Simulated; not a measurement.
## Si3N4 (P6_3/m): Pt_Si, q = +1

One charge state (+1) of a substitutional impurity in Si3N4 (P6_3/m), run in a cell of 126 host atoms with 1 Si taken out and 1 Pt put in.

Main program and level: unnamed code; plane-wave PAW DFT, PBEsol; relaxation and single points of a defect supercell at fixed charge in a uniform background.

## Step 1: Set-up

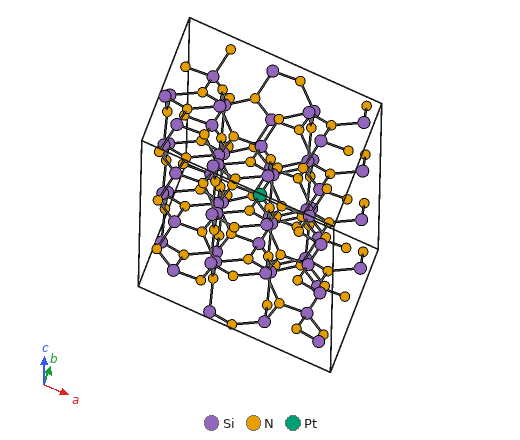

The starting structure, seen slightly off an axis (silicon purple, nitrogen orange, platinum teal). Some periodic images of atoms are drawn too.

The cell holds 126 atoms: 53 Si, 72 N and 1 Pt. Its edges and angles: a = 13.206 Å, b = 13.206 Å, c = 8.731 Å, α = 90.0°, β = 90.0°, γ = 120.0°. It derives from Si3N4 (space group P6_3/m). Nearest the centre at fractional (0.353, 0.473, 0.583): Pt44 at 0.00 Å, N62 at 1.73 Å, N113 at 1.74 Å, N71 at 1.74 Å, N67 at 1.74 Å, Si86 at 2.91 Å, Si2 at 2.91 Å, Si56 at 3.00 Å. The cell carries charge +1.

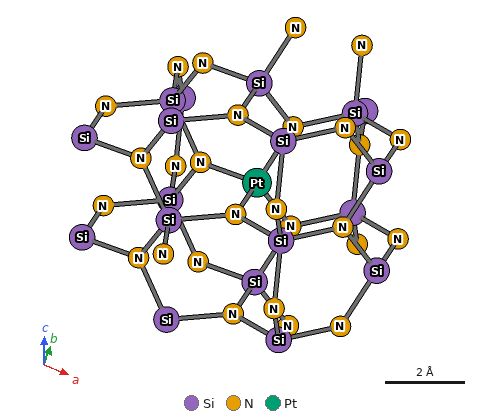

The atoms within 5 Å of the centre.

Known beforehand: the electronic dielectric constant, (4.29, 4.29, 4.37), and the static one, (8.29, 8.29, 8.25), from a response run on this crystal (DFPT, PBEsol) at that run's own cell.

The cell's shortest repeat is 8.7 Å.

The run is spin-polarised, with the moment locked to 1 μB.

## Step 2: Relaxation, PBEsol

Random displacements of about 0.05 Å break the site symmetry at the start, so that the relaxation can reach a distorted minimum if there is one. Forces are taken at one point at (¼, ¼, ¼). The cell holds 1 electron fewer than the neutral one, with a uniform background that keeps it neutral on the whole. The electron count is odd, so at least one spin is unpaired; this run locks the moment at 1 μB.

File qp1_M1.relax/input.yaml:

```yaml
crystal:
  lattice:
    - [11.43668588, 6.60297367, 0.0]
    - [-11.43668588, 6.60297367, 0.0]
    - [0.0, 0.0, 2.91025578]
  atoms:
    - { symbol: Si, position: [0.01950046, 0.80655545, 0.75] }
    - { symbol: Si, position: [0.3528338, 0.47322211, 0.75] }
    - { symbol: Si, position: [0.68616713, 0.13988878, 0.75] }
    - { symbol: Si, position: [0.21294502, 0.01950046, 0.25] }
    - { symbol: Si, position: [0.54627835, 0.68616713, 0.25] }
    - { symbol: Si, position: [0.87961168, 0.3528338, 0.25] }
    - { symbol: Si, position: [0.13988878, 0.45372165, 0.25] }
    - { symbol: Si, position: [0.47322211, 0.12038832, 0.25] }
    - { symbol: Si, position: [0.80655545, 0.78705498, 0.25] }
    - { symbol: Si, position: [0.19344455, 0.21294502, 0.75] }
    - { symbol: Si, position: [0.52677789, 0.87961168, 0.75] }
    - { symbol: Si, position: [0.86011122, 0.54627835, 0.75] }
    - { symbol: Si, position: [0.12038832, 0.6471662, 0.75] }
    - { symbol: Si, position: [0.45372165, 0.31383287, 0.75] }
    - { symbol: Si, position: [0.78705498, 0.98049954, 0.75] }
    - { symbol: Si, position: [0.31383287, 0.86011122, 0.25] }
    - { symbol: Si, position: [0.6471662, 0.52677789, 0.25] }
    - { symbol: Si, position: [0.98049954, 0.19344455, 0.25] }
    - { symbol: "N", position: [0.0, 0.66666667, 0.75] }
    - { symbol: "N", position: [0.33333333, 0.33333333, 0.75] }
    - { symbol: "N", position: [0.66666667, 0.0, 0.75] }
    - { symbol: "N", position: [0.0, 0.33333333, 0.25] }
    - { symbol: "N", position: [0.33333333, 0.0, 0.25] }
    - { symbol: "N", position: [0.66666667, 0.66666667, 0.25] }
    - { symbol: "N", position: [0.21345843, 0.45653274, 0.75] }
    - { symbol: "N", position: [0.54679176, 0.12319941, 0.75] }
    - { symbol: "N", position: [0.8801251, 0.78986608, 0.75] }
    - { symbol: "N", position: [0.09025902, 0.8801251, 0.25] }
    - { symbol: "N", position: [0.42359235, 0.54679176, 0.25] }
    - { symbol: "N", position: [0.75692569, 0.21345843, 0.25] }
    - { symbol: "N", position: [0.12319941, 0.57640765, 0.25] }
    - { symbol: "N", position: [0.45653274, 0.24307431, 0.25] }
    - { symbol: "N", position: [0.78986608, 0.90974098, 0.25] }
    - { symbol: "N", position: [0.21013392, 0.09025902, 0.75] }
    - { symbol: "N", position: [0.54346726, 0.75692569, 0.75] }
    - { symbol: "N", position: [0.87680059, 0.42359235, 0.75] }
    - { symbol: "N", position: [0.1198749, 0.21013392, 0.25] }
    - { symbol: "N", position: [0.45320824, 0.87680059, 0.25] }
    - { symbol: "N", position: [0.78654157, 0.54346726, 0.25] }
    - { symbol: "N", position: [0.24307431, 0.78654157, 0.75] }
    - { symbol: "N", position: [0.57640765, 0.45320824, 0.75] }
    - { symbol: "N", position: [0.90974098, 0.1198749, 0.75] }
  supercell: [1, 1, 3]
  defects: [{ substitution: { at: 43, symbol: Pt } }]
total_charge: 1
basis:
  ecutwfc: 420
  xc_grid: 2
hamiltonian:
  xc: pbesol
  pseudopotentials: { kind: paw, paw: { folder: soft_1 }, xc_functional: pbe }
kpoints:
  mp_grid: { grid: [1, 1, 1], shift: [0.25, 0.25, 0.25] }
magnetization:
  spin_polarized: true
  initial_magnetization: 1
  spin_locking: { lock_magnetization: hard }
scf:
  occupations: { method: fixed }
  max_iter: 80
output:
  forces: true
  charged_corrections: { epsilon: [4.29, 4.29, 4.37], static_epsilon: [8.29, 8.29, 8.25] }
relax:
  f_tol: 0.02
  max_steps: 80
  random_displacement: { amplitude: 0.05, seed: 7482 }
checkpoint:
  write: "../qp1_M1.relax.run"
  compress: false
  write_wavefunctions: true
  write_every: 100000
```

On the command line:

```
$ dft run input.yaml --threads 4 --pin off --max-ram 15073MiB --backend cpu --events-out ev --progress --plain --runs-dir out
```

Numbers of over 12 decimals in the logs are rounded to 6 here.

The log of the run:

```text
[... repeated set-up lines and file paths are left out, and long positions are rounded to six places ...]
Engine: dft, aarch64-unknown-linux-gnu
Pseudopotentials: kind: paw
Pseudopotential: Si, paw, valence charge 4, recommended cutoff 420 eV (normal), soft_1/Si.paw
Pseudopotential: N, paw, valence charge 5, recommended cutoff 420 eV (normal), soft_1/N.paw
Pseudopotential: Pt, paw, valence charge 18, recommended cutoff 420 eV (normal), soft_1/Pt.paw
Functional definition: PBEsol
  exchange = pbesol_x
  correlation = pbesol_c
Crystal: 126 atoms, lattice volume = 1318.628 Å³
Basis set: ecut = 420 eV, 25805 PW (Γ), exchange–correlation on 180×180×120 points (8 copies of the dense FFT grid, shifted against one another)
Bands: 421, of which v1, the nominal top of the filled ones, is band 295 counted from 1 (294 counted from 0)
Symmetry: 1 space group operations
k-points: 1
Non-local potential: Si, projectors of the file, l = 0: 2, l = 1: 2, l = 2: 1
Non-local potential: N, projectors of the file, l = 0: 2, l = 1: 2, l = 2: 1
Non-local potential: Pt, projectors of the file, l = 0: 3, l = 1: 2, l = 2: 2, l = 3: 1
PAW form: soft (Blöchl's): semilocal exchange-correlation on the pseudo side does not see the compensation charge
PAW frozen core: Si, regenerated for the run's functional, and the local potential with it (the file was generated under x = pbe(κ = 0.804, μ = 0.219515), c = pbe(β = 0.066725))
PAW frozen core: N, regenerated for the run's functional, and the local potential with it (the file was generated under x = pbe(κ = 0.804, μ = 0.219515), c = pbe(β = 0.066725))
PAW frozen core: Pt, regenerated for the run's functional, and the local potential with it (the file was generated under x = pbe(κ = 0.804, μ = 0.219515), c = pbe(β = 0.066725))
PAW one-centre angular grid: Si, 110 points (default); XC on 64 Gauss nodes
PAW one-centre angular grid: N, 110 points (default); XC on 64 Gauss nodes
PAW one-centre angular grid: Pt, 590 points (default); XC on 64 Gauss nodes
Initial density: superposition of atomic densities (chi_scale 0.1, normalization cell, long waves kept (reshape's long-wave potential 0.16 eV rms))
Starting moments: Σ|m| = 1 μB on 126 of 126 sites
Initial wavefunctions: pseudopotential atomic-orbital guess
Functional: x = pbesol(κ = 0.804, μ = 0.123457), c = pbesol(β = 0.046)
SCF iter   1: F=—  HF=-72826.020110 eV  |F-HF|=—  |Δ(HF+E_count)|=         —  Δρ=7.76e-2 (↑7.62e-2 ↓7.76e-2)  dr2=3.43e2  dr2_m=1.47e-1  M=1.000 μB ∫|m|=1.019 μB  β_m=0.30  ethr=3.10e-3  ⟨swp⟩=6.0  Hψ=3334  notcnv=0  defer=246
preconditioner: auto → Resta (q_TF=auto, 2.385 Å⁻¹)  ε∞=3.6  [insulator: Δε(μ)=0.414 eV  Ē_g=15.278 eV  n_scr=282 (ndim 8)  ℏωp=24.6 eV  f_vac=0.011  ε∞_Penn≈3.6]
spin=Collinear: Resta preconditioning applied to the charge; magnetization (m = ρ↑ − ρ↓) channel mixes plain (no charge-response kernel on spin).
SCF iter   2: F=—  HF=-72744.470506 eV  |F-HF|=—  |Δ(HF+E_count)|=    8.15e1  Δρ=3.91e-2 (↑3.87e-2 ↓3.91e-2)  dr2=8.33e1  dr2_m=9.62e-2  M=1.000 μB ∫|m|=1.023 μB  β_m=0.43  ethr=3.10e-3  ⟨swp⟩=5.0  Hψ=1467  notcnv=0  defer=249
SCF iter   3: F=—  HF=-72721.764219 eV  |F-HF|=—  |Δ(HF+E_count)|=    2.27e1  Δρ=1.48e-2 (↑1.48e-2 ↓1.48e-2)  dr2=5.75e0  dr2_m=1.30e-2  M=1.000 μB ∫|m|=1.030 μB  β_m=0.64  ethr=3.10e-3  ⟨swp⟩=3.0  Hψ=1430  notcnv=0  defer=249
SCF iter   4: F=—  HF=-72720.932508 eV  |F-HF|=—  |Δ(HF+E_count)|=   8.32e-1  Δρ=4.22e-3 (↑4.16e-3 ↓4.22e-3)  dr2=1.16e0  dr2_m=2.07e-3  M=1.000 μB ∫|m|=1.051 μB  β_m=0.58  ethr=9.77e-4  ⟨swp⟩=3.0  Hψ=1443  notcnv=0  defer=249
SCF iter   5: F=—  HF=-72720.758743 eV  |F-HF|=—  |Δ(HF+E_count)|=   1.74e-1  Δρ=1.11e-3 (↑1.08e-3 ↓1.11e-3)  dr2=8.39e-2  dr2_m=2.16e-4  M=1.000 μB ∫|m|=1.056 μB  β_m=0.68  ethr=1.96e-4  ⟨swp⟩=3.0  Hψ=1196  notcnv=0  defer=249
SCF iter   6: F=—  HF=-72720.775514 eV  |F-HF|=—  |Δ(HF+E_count)|=   1.68e-2  Δρ=5.74e-4 (↑5.74e-4 ↓5.62e-4)  dr2=2.10e-2  dr2_m=1.76e-5  M=1.000 μB ∫|m|=1.060 μB  β_m=0.75  ethr=1.42e-5  ⟨swp⟩=3.0  Hψ=1189  notcnv=0  defer=249
SCF iter   7: F=—  HF=-72720.786022 eV  |F-HF|=—  |Δ(HF+E_count)|=   1.05e-2  Δρ=3.25e-4 (↑3.18e-4 ↓3.25e-4)  dr2=6.22e-3  dr2_m=3.80e-5  M=1.000 μB ∫|m|=1.059 μB  β_m=0.68  ethr=3.57e-6  ⟨swp⟩=3.0  Hψ=1195  notcnv=0  defer=249
SCF iter   8: F=—  HF=-72720.786275 eV  |F-HF|=—  |Δ(HF+E_count)|=   2.53e-4  Δρ=8.03e-5 (↑8.00e-5 ↓8.03e-5)  dr2=4.67e-4  dr2_m=3.89e-6  M=1.000 μB ∫|m|=1.060 μB  β_m=0.84  ethr=1.06e-6  ⟨swp⟩=2.0  Hψ=1427  notcnv=0  defer=249
SCF iter   9: F=—  HF=-72720.787134 eV  |F-HF|=—  |Δ(HF+E_count)|=   8.59e-4  Δρ=5.11e-5 (↑5.04e-5 ↓5.11e-5)  dr2=1.55e-4  dr2_m=1.09e-6  M=1.000 μB ∫|m|=1.060 μB  β_m=0.75  ethr=7.94e-8  ⟨swp⟩=2.0  Hψ=1189  notcnv=0  defer=249
SCF iter  10: F=—  HF=-72720.787175 eV  |F-HF|=—  |Δ(HF+E_count)|=   4.13e-5  Δρ=2.04e-5 (↑2.04e-5 ↓1.83e-5)  dr2=2.21e-5  dr2_m=4.23e-7  M=1.000 μB ∫|m|=1.059 μB  β_m=0.75  ethr=2.63e-8  ⟨swp⟩=2.0  Hψ=1181  notcnv=0  defer=249
SCF iter  11: F=—  HF=-72720.787188 eV  |F-HF|=—  |Δ(HF+E_count)|=   1.26e-5  Δρ=1.29e-5 (↑1.29e-5 ↓9.53e-6)  dr2=7.02e-6  dr2_m=1.84e-7  M=1.000 μB ∫|m|=1.059 μB  β_m=0.66  ethr=1.70e-9  ⟨swp⟩=4.0  Hψ=2461  notcnv=0
SCF iter  12: F=-72720.787188 eV  HF=-72720.787188 eV  |F-HF|=1.47e-7  |Δ(HF+E_count)|=   7.32e-7  Δρ=4.09e-6 (↑4.09e-6 ↓3.30e-6)  dr2=6.89e-7  dr2_m=2.10e-8  M=1.000 μB ∫|m|=1.059 μB  ethr=1.19e-9  ⟨swp⟩=4.0  Hψ=1878  notcnv=0
SCF 1 converged in 12 iterations: F = -72720.787188 eV  dr2 = 6.89e-7
  greatest PAW one-centre occupation: 1.000 electrons in one spin orbital (limit 2), on the Pt atom at site 43 (counted from 0), in its partial waves of l = 0
relax step   1: F+E_penalty+E_count = -72720.78718850 eV  Δ(F+E_penalty+E_count) = +0.000e0 eV  max|allowed force component| = 8.083e0 eV/Å  Δτ_max = 0.0000 Å  (12 SCF iters, dr2 threshold 1.00e-5 eV, accepted)
[... the SCF cycles and remarks between the steps are left out from here to the last step ...]
relax step   2: F+E_penalty+E_count = -72726.07118627 eV  Δ(F+E_penalty+E_count) = -5.284e0 eV  max|allowed force component| = 3.124e0 eV/Å  Δτ_max = 0.1245 Å  (7 SCF iters, dr2 threshold 1.00e-4 eV, accepted)
relax step   3: F+E_penalty+E_count = -72728.10448445 eV  Δ(F+E_penalty+E_count) = -2.033e0 eV  max|allowed force component| = 2.315e0 eV/Å  Δτ_max = 0.2000 Å  (12 SCF iters, dr2 threshold 1.00e-4 eV, accepted)
relax step   4: F+E_penalty+E_count = -72728.50916561 eV  Δ(F+E_penalty+E_count) = -4.047e-1 eV  max|allowed force component| = 1.802e0 eV/Å  Δτ_max = 0.2000 Å  (9 SCF iters, dr2 threshold 1.00e-4 eV, accepted)
relax step   5: F+E_penalty+E_count = -72728.61772167 eV  Δ(F+E_penalty+E_count) = -1.086e-1 eV  max|allowed force component| = 6.820e-1 eV/Å  Δτ_max = 0.0733 Å  (8 SCF iters, dr2 threshold 1.00e-4 eV, accepted)
relax step   6: F+E_penalty+E_count = -72728.62307646 eV  Δ(F+E_penalty+E_count) = -5.355e-3 eV  max|allowed force component| = 1.031e0 eV/Å  Δτ_max = 0.1315 Å  (8 SCF iters, dr2 threshold 6.66e-5 eV, accepted)
relax step   7: F+E_penalty+E_count = -72728.63730061 eV  Δ(F+E_penalty+E_count) = -1.422e-2 eV  max|allowed force component| = 2.695e-1 eV/Å  Δτ_max = 0.0866 Å  (7 SCF iters, dr2 threshold 1.00e-4 eV, accepted)
relax step   8: F+E_penalty+E_count = -72728.66240497 eV  Δ(F+E_penalty+E_count) = -2.510e-2 eV  max|allowed force component| = 3.957e-2 eV/Å  Δτ_max = 0.0739 Å  (9 SCF iters, dr2 threshold 4.96e-6 eV, accepted)
relax step   9: F+E_penalty+E_count = -72728.66304020 eV  Δ(F+E_penalty+E_count) = -6.352e-4 eV  max|allowed force component| = 4.238e-2 eV/Å  Δτ_max = 0.0074 Å  (8 SCF iters, accepted)
relax step  10: F+E_penalty+E_count = -72728.66324486 eV  Δ(F+E_penalty+E_count) = -2.047e-4 eV  max|allowed force component| = 2.451e-2 eV/Å  Δτ_max = 0.0055 Å  (8 SCF iters, accepted)
SCF iter   1: F=—  HF=-72728.663761 eV  |F-HF|=—  |Δ(HF+E_count)|=         —  Δρ=4.95e-5 (↑4.95e-5 ↓4.62e-5)  dr2=7.37e-5  dr2_m=2.39e-6  M=1.000 μB ∫|m|=1.082 μB  β_m=0.30  ethr=1.23e-7  ⟨swp⟩=4.0  Hψ=1605  notcnv=0  defer=249
SCF iter   2: F=—  HF=-72728.663286 eV  |F-HF|=—  |Δ(HF+E_count)|=   4.75e-4  Δρ=3.48e-5 (↑3.48e-5 ↓3.24e-5)  dr2=3.03e-5  dr2_m=1.09e-6  M=1.000 μB ∫|m|=1.082 μB  β_m=0.54  ethr=1.25e-8  ⟨swp⟩=1.5  Hψ=859  notcnv=0  defer=240
SCF iter   3: F=—  HF=-72728.663279 eV  |F-HF|=—  |Δ(HF+E_count)|=   6.90e-6  Δρ=1.39e-5 (↑1.39e-5 ↓1.33e-5)  dr2=1.08e-5  dr2_m=1.81e-7  M=1.000 μB ∫|m|=1.082 μB  β_m=0.49  ethr=5.14e-9  ⟨swp⟩=2.0  Hψ=1188  notcnv=0  defer=240
SCF iter   4: F=—  HF=-72728.663277 eV  |F-HF|=—  |Δ(HF+E_count)|=   1.60e-6  Δρ=3.05e-6 (↑2.83e-6 ↓3.05e-6)  dr2=2.82e-7  dr2_m=7.73e-9  M=1.000 μB ∫|m|=1.082 μB  β_m=0.57  ethr=1.83e-9  ⟨swp⟩=2.0  Hψ=1152  notcnv=0  defer=240
iter 5 did not close the SCF: its close was put off for a magnetic moment that had not settled (scf_convergence_deferred on its scf_iter line)
SCF iter   5: F=-72728.663277 eV  HF=-72728.663277 eV  |F-HF|=2.12e-8  |Δ(HF+E_count)|=   1.14e-9  Δρ=1.32e-6 (↑1.32e-6 ↓1.31e-6)  dr2=6.94e-8  dr2_m=2.51e-9  M=1.000 μB ∫|m|=1.082 μB  β_m=0.63  ethr=1.70e-11  ⟨swp⟩=4.0  Hψ=2118  notcnv=0
SCF iter   6: F=-72728.663277 eV  HF=-72728.663277 eV  |F-HF|=4.48e-9  |Δ(HF+E_count)|=   5.36e-9  Δρ=4.81e-7 (↑4.81e-7 ↓4.61e-7)  dr2=1.16e-8  dr2_m=4.87e-10  M=1.000 μB ∫|m|=1.082 μB  ethr=1.18e-11  ⟨swp⟩=1.0  Hψ=2039  notcnv=0
SCF 11 converged in 6 iterations: F = -72728.663277 eV  dr2 = 1.16e-8
relax step  11: F+E_penalty+E_count = -72728.66327734 eV  Δ(F+E_penalty+E_count) = -3.248e-5 eV  max|allowed force component| = 4.444e-3 eV/Å  Δτ_max = 0.0013 Å  (6 SCF iters, accepted)
NSCF: frozen V_eff on 1 k-points
the band table was solved once a step of the walk had ended and its energy, with any forces and stress, was formed, with the checks that follow a solve (4356 applications of the Hamiltonian). They found nothing against the state; [...]
SCF converged after 6 iterations
Stability checked in part: among states of this total moment the steps that led to this state did not find it unstable. No probe was made; neither looks for a lower state of another moment (fixed_total_moment; see scf.lower_state_search)
Magnetization: 1.0000 μB (295.0000 up, 294.0000 down)
Absolute magnetization: 1.0832 μB (∫|ρ↑−ρ↓|, with the PAW one-centre terms)
Spin contamination: 0.0029 ħ² per cell (⟨S²⟩ above its minimum at these occupations)
Per-site moments (μB) at R_I (Å): [(8.45195030453083e-5, 0.714018), (0.00105006, 0.712166), (5.394323829714804e-5, 0.712118), [... 123 left out ...]
Free energy (F): -72728.663277 eV
Harris-Foulkes:  -72728.663277 eV  (|F-HF|=4.48e-9)
Internal energy: -72728.663277 eV  (E = F + TS)
E sigma→0 (E₀):  -72728.663277 eV
Fermi energy:    8.433079 (↑ 8.433079, ↓ 8.069502) eV
--- Per-component energies (eV) ---
  E_band       = 133.032756
  E_kinetic    = 12481.147969
  E_local      = -21661.460332  (includes V_loc(G=0)·N_el)
  E_nonlocal   = 3858.000341
  E_hartree    = 7853.408313
  E_xc         = -7536.054658
  E_vxc        = -8337.655119  (∫ρ·V_xc dr)
  E_paw        = -44640.802561  (= ΣΔE_a)
  E_vpaw       = -1913.884271  (= ΣTr[D̂ρ^β])
  E_aug_tail   = 0.065458  (compensation charges beyond the density's cutoff)
  E_ewald      = -23086.950671
  E_core_change = 3.982863  (= ΣΔE_core)
  E_smearing   = -0.000000  (= −TS)
  E_closure    = -0.000000  (closes the sum)
  E_deformation_potential = 16.418491  (in the stress; not in F)
  Σ components = -72728.663277   (vs F -72728.663277, Δ=0.00e0)
--- Forces (eV/Å), atoms counted from 1 ---
  atom   1  Si    -0.00030739     0.00006217     0.00019438
  atom   2  Si    -0.00012148     0.00191886    -0.00136212
  [... 41 atoms left out ...]
  atom  44  Pt    -0.00368816     0.00227161    -0.00133749
  [... 2 atoms left out ...]
  atom  47  Si    -0.00141786     0.00058667    -0.00007557
  [... 4 atoms left out ...]
  atom  52  Si    -0.00123824     0.00196207     0.00058799
  [... 3 atoms left out ...]
  atom  56  Si    -0.00009636    -0.00222262     0.00111648
  [... 5 atoms left out ...]
  atom  62  N      0.00170518    -0.00418674    -0.00207361
  [... 4 atoms left out ...]
  atom  67  N     -0.00262163    -0.00027001     0.00022959
  [... 3 atoms left out ...]
  atom  71  N      0.00116826    -0.00216648    -0.00188348
  [... 14 atoms left out ...]
  atom  86  Si    -0.00058655     0.00121396     0.00160376
  [... 26 atoms left out ...]
  atom 113  N      0.00138460    -0.00444476     0.00125927
  [... 13 atoms left out ...]
  max |Σ_I F_I| component: 5.77e-5 eV/Å
--- Charged-cell corrections in eV (Makov–Payne, q = +1.000 e, ε = [8.290, 8.290, 8.250]) ---
  F (periodic)     = -72728.663277  (uncorrected; the corrections below are reported, never added to it)
  E_corr1          = +0.218289  (monopole, q²α_M/2ε̄L, of the cell on which ε is isotropic)
  F Makov-Payne    = -72728.444988  (F + E_corr1; no measured alignment; for a localised charge, not one spread in a band: unchecked)
  no potential alignment in this run, which stands beside a crystal: run the host's input off dft write-host-input, and read the two finished runs by dft place-levels (neither reads a slab, a wire or a sheet, whose cell leaves a vacuum)
--- Band table (eV) ---
  k-point 0 ↑: bands = ["-91.9838", "-46.4371", "-46.0043", "-45.8468", [... 413 left out ...] "17.2902", "17.3068", "17.3460", "17.3663"]
  k-point 0 ↓: bands = ["-91.8055", "-46.1872", "-45.7466", "-45.7238", [... 413 left out ...] "17.2939", "17.3112", "17.3516", "17.3701"]
--- Relaxed structure (11 steps of the walk, 11 accepted, 0 SCFs on fresh bases) ---
  F+E_penalty+E_count = -72728.66327734 eV   max|allowed force component| = 4.444e-3 eV/Å
  atoms:
    - { symbol: Si, position: [0.019110, 0.804636, 0.249051] }
    - { symbol: Si, position: [0.352123, 0.477641, 0.248103] }
    [... 41 atoms left out ...]
    - { symbol: Pt, position: [0.372065, 0.462762, 0.583517] }
    [... 2 atoms left out ...]
    - { symbol: Si, position: [0.554191, 0.697619, 0.415332] }
    [... 4 atoms left out ...]
    - { symbol: Si, position: [0.178325, 0.195848, 0.583240] }
    [... 3 atoms left out ...]
    - { symbol: Si, position: [0.456440, 0.304280, 0.583209] }
    [... 5 atoms left out ...]
    - { symbol: N, position: [0.325069, 0.304921, 0.583068] }
    [... 4 atoms left out ...]
    - { symbol: N, position: [0.211963, 0.445687, 0.583395] }
    [... 3 atoms left out ...]
    - { symbol: N, position: [0.424862, 0.567347, 0.403112] }
    [... 14 atoms left out ...]
    - { symbol: Si, position: [0.352129, 0.477744, 0.918591] }
    [... 26 atoms left out ...]
    - { symbol: N, position: [0.424728, 0.567626, 0.763684] }
    [... 13 atoms left out ...]
```

Run time: 15 min. Hardware: 4 threads of Arm Neoverse V1, shared host; peak memory 5.7 GiB; 61 min of CPU time.

[end of part 1 of 2]

[Logs are printed without paths, hosts, clocks, repeated set-up lines and the standing remarks that a program may print on its own settings, such as how far it seeks lower states.]

[Hosts, paths, dates, database ids (printed as entryN), source tags and the programs' standing remarks are cut or masked in the printed files.]

[A defect's name tells the site on which it was built; relaxed atoms can leave that site.]

[For some hosts the program warned that the k-mesh of the response run may be too coarse for force constants and the static dielectric constant; such warnings are not shown here.]
